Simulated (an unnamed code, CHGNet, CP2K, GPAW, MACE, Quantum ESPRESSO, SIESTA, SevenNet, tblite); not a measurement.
# Quantum ESPRESSO on H11C3IN2 (P2_1/c) (68 atoms): settings compared

How far do other settings of Quantum ESPRESSO move the forces in H11C3IN2 (P2_1/c) (68 atoms)? One run of the same program serves as the yardstick.

Calculated with Quantum ESPRESSO 7.5; the method is named at each step.

## (1) The structure

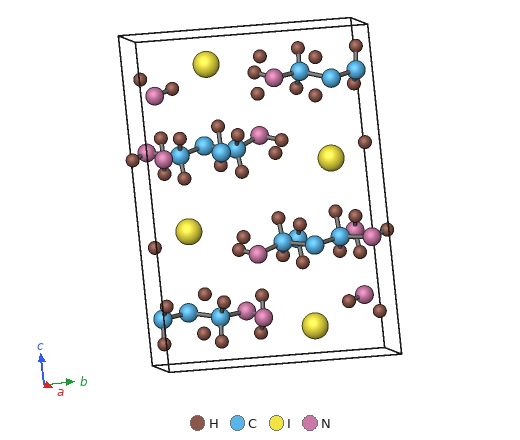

Start, viewed slightly off an axis; hydrogen brown, carbon blue, iodine yellow, nitrogen pink. Bonds to atoms that aren't drawn are left out. Some periodic images of atoms are drawn too.

The cell holds 68 atoms: 44 H, 12 C, 4 I and 8 N. Its edges and angles: a = 5.015 Å, b = 10.147 Å, c = 14.500 Å, α = 90.0°, β = 103.6°, γ = 90.0°. It derives from H11C3IN2 (P2_1/c), repeated 1×1×1. H11C3IN2, space group P2_1/c, structure from the Crystallography Open Database, 1 x 1 x 1 conventional cells; positions as listed; bonds to H set to neutron lengths (C-H 1.089, N-H 1.015, O-H 0.983, B-H 1.19 Å) where the listed ones are shorter. Then every atom was moved at random, 0.03 Å r.m.s. a Cartesian component (hydrogen 0.6 of that).

The yardstick, on the same geometry:

- method: Kohn-Sham DFT, PBE, SSSP efficiency 1.3.0 pseudopotentials, plane waves (Quantum ESPRESSO 7.5); sssp-pbe-1.3.0-efficiency, cutoffs 60/480 Ry, Γ point
- r.m.s. force component: 1.381 eV/Å
- longest force: 6.682 eV/Å
- pressure: 3.688 GPa
- gap (highest filled to lowest empty level): 4.363 eV
- time: 43 s on 2 MPI ranks of Arm Neoverse V2, shared host
- CPU time: 87 s

## (2) PBE+D3(BJ), sssp-1.3.0-efficiency, 60/480 Ry

Method: Kohn-Sham DFT, PBE+D3(BJ), SSSP efficiency 1.3.0 pseudopotentials, plane waves.

File pw.in:

```
&control
  calculation = 'scf'
  pseudo_dir = './pseudo'
  outdir = './tmp'
  disk_io = 'none'
  tprnfor = .true.
  tstress = .true.
/
&system
  ibrav = 0
  nat = 68
  ntyp = 4
  ecutwfc = 60
  ecutrho = 480
  nosym = .true.
  occupations = 'smearing'
  smearing = 'fd'
  degauss = 0.003675
  vdw_corr = 'dft-d3'
  dftd3_version = 4
  dftd3_threebody = .false.
/
&electrons
  conv_thr = 3.4e-07
  electron_maxstep = 100
  mixing_beta = 0.4
  mixing_mode = 'plain'
  diagonalization = 'david'
/
ATOMIC_SPECIES
H 1.008 H.upf
C 12.011 C.upf
I 126.904 I.upf
N 14.007 N.upf
CELL_PARAMETERS angstrom
5.01520 0.00000 0.00000
0.00000 10.14700 0.00000
-3.40914 0.00000 14.09395
ATOMIC_POSITIONS crystal
H 0.02333 0.93564 0.29321
H 0.96882 0.43182 0.20868
H 0.96547 0.06900 0.70464
H 0.03431 0.56695 0.79378
H 0.88328 0.00106 0.37494
H 0.11141 0.49905 0.12382
H 0.11216 0.99842 0.62488
H 0.88073 0.50358 0.87904
H 0.18952 0.91997 0.40688
H 0.81332 0.42204 0.09306
H 0.81664 0.07959 0.59337
H 0.18836 0.58232 0.90937
H 0.87260 0.36019 0.34856
H 0.12813 0.85921 0.15083
H 0.12013 0.64258 0.65082
H 0.87725 0.14541 0.84890
H 0.17401 0.43392 0.36956
H 0.83128 0.93757 0.13090
H 0.82928 0.56156 0.63071
H 0.16472 0.06264 0.86713
H 0.82315 0.54600 0.43372
H 0.17554 0.04856 0.06582
H 0.17266 0.45596 0.56603
H 0.82734 0.95217 0.93379
H 0.62881 0.56265 0.31641
H 0.36756 0.06189 0.18317
H 0.37510 0.44010 0.68253
H 0.63294 0.94109 0.81657
H 0.02127 0.68663 0.27603
H 0.98157 0.18736 0.22615
H 0.98468 0.31727 0.72758
H 0.01423 0.81447 0.77477
H 0.19529 0.67844 0.39476
H 0.80161 0.17898 0.10387
H 0.80704 0.32424 0.60614
H 0.20162 0.81777 0.89438
H 0.63385 0.80715 0.31610
H 0.35719 0.30880 0.18267
H 0.35359 0.19268 0.68452
H 0.64571 0.69219 0.81662
H 0.80524 0.79399 0.44013
H 0.19054 0.29423 0.06084
H 0.18911 0.20611 0.55967
H 0.81285 0.70464 0.94018
C 0.83602 0.55455 0.36095
C 0.16696 0.05424 0.14115
C 0.15931 0.44325 0.63592
C 0.83821 0.94120 0.86171
C 0.99745 0.67695 0.34847
C 0.01301 0.17686 0.15097
C 0.99337 0.31911 0.64847
C 0.98395 0.82202 0.84619
C 0.83986 0.80111 0.36433
C 0.14835 0.30191 0.13368
C 0.15866 0.19980 0.62901
C 0.84087 0.70038 0.87046
[... 8 atom lines left out ...]
N 0.97079 0.43282 0.33325
N 0.02122 0.93560 0.16439
N 0.02237 0.55785 0.66781
N 0.97488 0.06081 0.83344
K_POINTS gamma
```

Run with:

```console
OMP_NUM_THREADS=1 mpirun -np 2 pw.x -in pw.in > output.txt
```

Log:

```text
Program PWSCF
     gamma-point specific algorithms are used
     Parallelization info
     sticks:   dense  smooth     PW     G-vecs:    dense   smooth      PW
     Min        3470    1738    434               429734   151997   19006
     Max        3473    1739    435               429737   151998   19007
     Sum        6943    3477    869               859471   303995   38013
     bravais-lattice index     =            0
     lattice parameter (alat)  =       9.4774  a.u.
     unit-cell volume          =    4840.1101 (a.u.)^3
     number of atoms/cell      =           68
     number of atomic types    =            4
     number of electrons       =       160.00
     number of Kohn-Sham states=           96
     kinetic-energy cutoff     =      60.0000  Ry
     charge density cutoff     =     480.0000  Ry
     scf convergence threshold =      3.4E-07
     mixing beta               =       0.4000
     number of iterations used =            8  plain     mixing
     Exchange-correlation= PBE
                           (   1   4   3   4   0   0   0)
     crystal axes: (cart. coord. in units of alat)
               a(1) = (   1.000000   0.000000   0.000000 )
               a(2) = (   0.000000   2.023249   0.000000 )
               a(3) = (  -0.679762   0.000000   2.810247 )
     reciprocal axes: (cart. coord. in units 2 pi/alat)
               b(1) = (  1.000000 -0.000000  0.241887 )
               b(2) = (  0.000000  0.494254 -0.000000 )
               b(3) = (  0.000000  0.000000  0.355841 )
     PseudoPot. # 1 for H :
     Pseudo is Ultrasoft, Zval =  1.0
     PseudoPot. # 2 for C :
     Pseudo is Projector augmented-wave + core cor, Zval =  4.0
     PseudoPot. # 3 for I :
     Pseudo is Projector augmented-wave + core cor, Zval =  7.0
     PseudoPot. # 4 for N :
     Pseudo is Ultrasoft + core correction, Zval =  5.0
     atomic species   valence    mass     pseudopotential
     H                 1.00     1.00800     H ( 1.00)
     C                 4.00    12.01100     C ( 1.00)
     I                 7.00   126.90400     I ( 1.00)
     N                 5.00    14.00700     N ( 1.00)
     No symmetry found
   Cartesian axes
     --------------------------------------------
     DFT-D3 Dispersion Correction (no 3-body):
     --------------------------------------------
       Reference C6 values for interpolation:
         atom   Coordination number   C6
         H          0.912             6.05
         H          0.000            15.18
         C          0.000            98.23
         C          0.987            86.49
         C          1.998            58.72
         C          2.999            51.56
[...]
N          2.990            31.16
         I          0.000           703.93
         I          0.997           717.00
       Values used:
         atom   Coordination number  R0_AB[au]  C6      C8
         H          1.025            2.062      6.16     74.46
         H          1.033            2.062      6.15     74.39
         H          1.027            2.062      6.16     74.45
         H          1.024            2.062      6.16     74.47
         H          1.076            2.062      6.13     74.07
         H          1.067            2.062      6.13     74.13
[...]
N          3.085            2.478     31.24    689.26
         N          3.085            2.478     31.24    689.26
         N          3.083            2.478     31.24    689.28
         Molecular C6 ( Ry / a.u.^6 ) =    109956.05
     number of k points=     1  Fermi-Dirac smearing, width (Ry)=  0.0037
                       cart. coord. in units 2pi/alat
        k(    1) = (   0.0000000   0.0000000   0.0000000), wk =   2.0000000
     Dense  grid:   429736 G-vectors     FFT dimensions: (  72, 135, 192)
     Smooth grid:   151998 G-vectors     FFT dimensions: (  48,  96, 135)
     Initial potential from superposition of free atoms
     starting charge     159.9987, renormalised to     160.0000
     Starting wfcs are  140 randomized atomic wfcs
     Self-consistent Calculation
     iteration #  1     ecut=    60.00 Ry     beta= 0.40
     total energy              =   -1950.61577342 Ry
     estimated scf accuracy    <       6.05726567 Ry
     iteration #  2     ecut=    60.00 Ry     beta= 0.40
     total energy              =   -1951.11369825 Ry
     estimated scf accuracy    <       0.71378484 Ry
     iteration #  3     ecut=    60.00 Ry     beta= 0.40
     total energy              =   -1951.17483242 Ry
     estimated scf accuracy    <       0.15263367 Ry
     iteration #  4     ecut=    60.00 Ry     beta= 0.40
     total energy              =   -1951.18889963 Ry
     estimated scf accuracy    <       0.01491719 Ry
     iteration #  5     ecut=    60.00 Ry     beta= 0.40
     total energy              =   -1951.19107556 Ry
     estimated scf accuracy    <       0.00083965 Ry
     iteration #  6     ecut=    60.00 Ry     beta= 0.40
     total energy              =   -1951.19120610 Ry
     estimated scf accuracy    <       0.00040457 Ry
     iteration #  7     ecut=    60.00 Ry     beta= 0.40
     total energy              =   -1951.19131789 Ry
     estimated scf accuracy    <       0.00007589 Ry
     iteration #  8     ecut=    60.00 Ry     beta= 0.40
     total energy              =   -1951.19131662 Ry
     estimated scf accuracy    <       0.00001653 Ry
     iteration #  9     ecut=    60.00 Ry     beta= 0.40
     total energy              =   -1951.19132264 Ry
     estimated scf accuracy    <       0.00000377 Ry
     iteration # 10     ecut=    60.00 Ry     beta= 0.40
     End of self-consistent calculation
          k = 0.0000 0.0000 0.0000 ( 19007 PWs)   bands (ev):
   -18.9737 -18.8688 -18.7546 -18.6448 -16.7620 -16.7001 -16.6592 -16.4906
   -13.9137 -13.8326 -13.8255 -13.7720 -11.0519 -11.0316 -10.9997 -10.8694
    -9.7700  -9.7276  -9.7182  -9.6504  -9.5217  -9.4915  -9.3363  -9.3270
    -8.5009  -8.4680  -8.2443  -8.2041  -8.1383  -8.0644  -8.0352  -7.8314
    -6.8832  -6.8584  -6.6600  -6.5687  -6.4275  -6.3843  -6.3424  -6.1737
    -6.1051  -6.0213  -5.9239  -5.7283  -5.2027  -5.0244  -4.8476  -4.8060
[...]
0.2305   0.2980   0.3804   0.4251   0.5124   0.5536   0.5571   0.6030
     4.9664   5.2843   5.5655   5.6466   5.6966   5.7882   5.9525   6.0423
     6.3101   6.4470   6.6488   6.6855   6.7698   6.9232   6.9606   7.2353
     the Fermi energy is     2.6336 ev
!    total energy              =   -1951.19132353 Ry
     estimated scf accuracy    <       0.00000021 Ry
     smearing contrib. (-TS)   =       0.00000000 Ry
     internal energy E=F+TS    =   -1951.19132353 Ry
     The total energy is F=E-TS. E is the sum of the following terms:
     one-electron contribution =    -320.04469324 Ry
     hartree contribution      =     213.09737615 Ry
     xc contribution           =    -298.61257255 Ry
     ewald contribution        =    -189.23650160 Ry
     DFT-D3 Dispersion         =      -0.31604440 Ry
     one-center paw contrib.   =   -1356.07888789 Ry
     convergence has been achieved in  10 iterations
     Forces acting on atoms (cartesian axes, Ry/au):
     atom    1 type  1   force =     0.02214133    0.01175404   -0.07000110
     atom    2 type  1   force =    -0.02608440    0.02249578    0.08465114
     atom    3 type  1   force =    -0.04244199   -0.01915655    0.14544841
     atom    4 type  1   force =    -0.01592204   -0.01127245   -0.03505543
     atom    5 type  1   force =    -0.03166508    0.05742155    0.02038437
     atom    6 type  1   force =     0.03615151    0.06680173   -0.00574485
[...]
atom   66 type  4   force =     0.09909515    0.08662446    0.10455599
     atom   67 type  4   force =     0.08045142    0.01943518    0.03230457
     atom   68 type  4   force =    -0.12137922   -0.00855617   -0.06632672
     Total force =     0.766752     Total SCF correction =     0.000604
     Computing stress (Cartesian axis) and pressure
          total   stress  (Ry/bohr**3)                   (kbar)     P=       26.26
   0.00031428  -0.00001111   0.00002213           46.23       -1.63        3.26
  -0.00001111   0.00002855  -0.00000091           -1.63        4.20       -0.13
   0.00002213  -0.00000091   0.00019263            3.26       -0.13       28.34
     Message from routine punch:
     Nothing written, as per user request (disk_io='none')
```

Run time: 43 s. Hardware: 2 MPI ranks of Arm Neoverse V2, shared host; peak memory 1.3 GiB; 86 s of CPU time.

Banners, paths, timers and routine set-up lines are dropped from the logs unmarked, and long logs keep their key lines alone; longer cuts are marked.

Compared with the plane-wave run:

```
r.m.s. force component                           : 1.38 eV/Å
r.m.s. difference of force components            : 3.834 meV/Å
longest difference of force vectors              : 12.87 meV/Å
force difference over r.m.s. force               : 0.2778 %
slope of forces against the reference's          : 0.9998
correlation of force components                  : 1
gap (highest filled to lowest empty level) : 4.363 eV
gap difference                                   : 0 eV
pressure                                         : 2.626 GPa
pressure difference                              : -1.062 GPa
```

Length of the force difference by element (eV/Å):

| element | atoms | mean | most |
| --- | --- | --- | --- |
| C | 12 | 0.0064 | 0.0099 |
| H | 44 | 0.005 | 0.0084 |
| I | 4 | 0.012 | 0.013 |
| N | 8 | 0.0089 | 0.011 |

Levels nearest the highest filled one (eV from it): -0.75, -0.64, -0.48, -0.40, -0.37, -0.30, -0.22, -0.18, -0.09, -0.05, -0.05, 0.00, 4.36, 4.68, 4.96, 5.04, 5.09, 5.19, 5.35, 5.44, 5.71, 5.84, 6.05, 6.08.

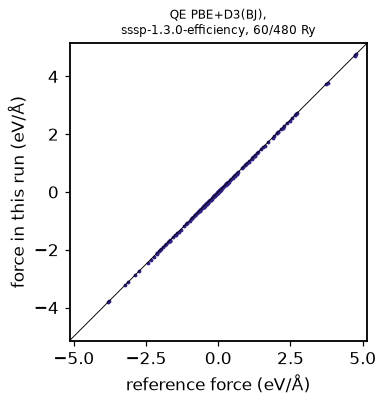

Force components against those of the reference; the line marks equality.

A closer look about C51, which bears the longest force: 9 atoms, nearest first, numbered in the order of the input, with positions taken from that point.

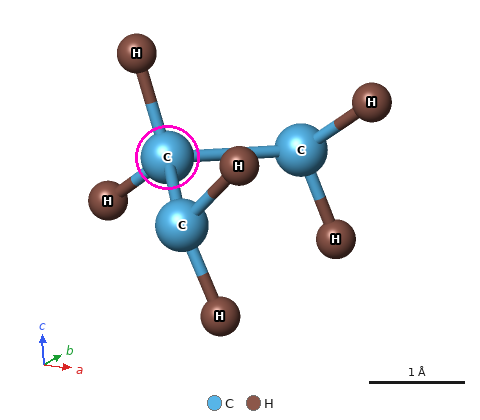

The atoms of the table, within 2.2 Å (arrows a, b, c point along x, y, z); some may hide others; the central atom is ringed.

| atom | x | y | z | distance (Å) | bonds | Fx | Fy | Fz (eV/Å) |
| --- | --- | --- | --- | --- | --- | --- | --- | --- |
| C51 | 0.00 | 0.00 | 0.00 | 0.00 | 4 | 4.72 | -0.06 | 4.72 |
| H35 | -0.79 | 0.05 | -0.60 | 0.99 | 1 | -3.82 | 0.09 | -2.86 |
| H31 | -0.31 | -0.02 | 1.11 | 1.16 | 1 | 0.26 | -0.02 | -1.57 |
| C55 | 0.90 | -1.21 | -0.27 | 1.53 | 4 | -1.74 | -0.67 | 2.23 |
| C47 | 0.88 | 1.26 | -0.18 | 1.54 | 4 | -0.79 | 0.00 | 2.68 |
| H43 | 1.28 | -1.15 | -1.25 | 2.13 | 1 | 0.63 | -0.42 | -1.37 |
| H23 | 1.18 | 1.39 | -1.16 | 2.16 | 1 | 0.66 | 0.05 | -2.24 |
| H39 | 1.68 | -1.28 | 0.51 | 2.18 | 1 | -0.15 | 0.11 | -0.48 |
| H27 | 1.80 | 1.23 | 0.48 | 2.23 | 1 | -0.62 | -0.23 | -0.50 |

Forces lie 0.28 % from the reference's, at 0.99 times its CPU time.

Left out of this page: QE PBE, sssp-1.3.0-efficiency, 60/480 Ry (killed or ended with an error).

## (3) Results

```
force difference from the reference : QE PBE+D3(BJ), sssp-1.3.0-efficiency, 60/480 Ry, 0.28 %
its CPU time                        : 86 s
```

In words: In the reference's own program, potentials and cutoffs, a change of model alone moves forces by 0.28 % (QE PBE+D3(BJ), sssp-1.3.0-efficiency, 60/480 Ry). The reference's pressure holds the uncorrected Pulay stress of its 60 Ry basis, so small pressure differences, and their order, may be the reference's own error. The cell is under 6 Å thick along one periodic direction, so every atom has periodic images of itself close by, which move with it. The reference's stress is far from hydrostatic: its diagonal is 5.7, 1.5, 3.9 GPa, compression counted positive. The reference's PBE has no dispersion term, which matters for the binding between molecules or layers. The published positions, changed by the recipe (random displacements or longer bonds to H), lie far from the minimum at this level of theory. The reference's pressure of 3.7 GPa belongs to a cell and atoms that aren't relaxed at this level. The electronic-structure runs sample only Γ, in a cell whose shortest periodic width is 5 Å. Spin–orbit coupling is left out, which matters for the levels of the heavy elements.

[Also dropped from logs without a mark: logging warnings of Python, and SIESTA's first energy breakdown and zero terms.]

[Logs are printed without paths, hosts, clocks, repeated set-up lines and the standing remarks that a program may print on its own settings, such as how far it seeks lower states.]

[Hosts, paths, dates, database ids (printed as entryN), source tags and the programs' standing remarks are cut or masked in the printed files.]
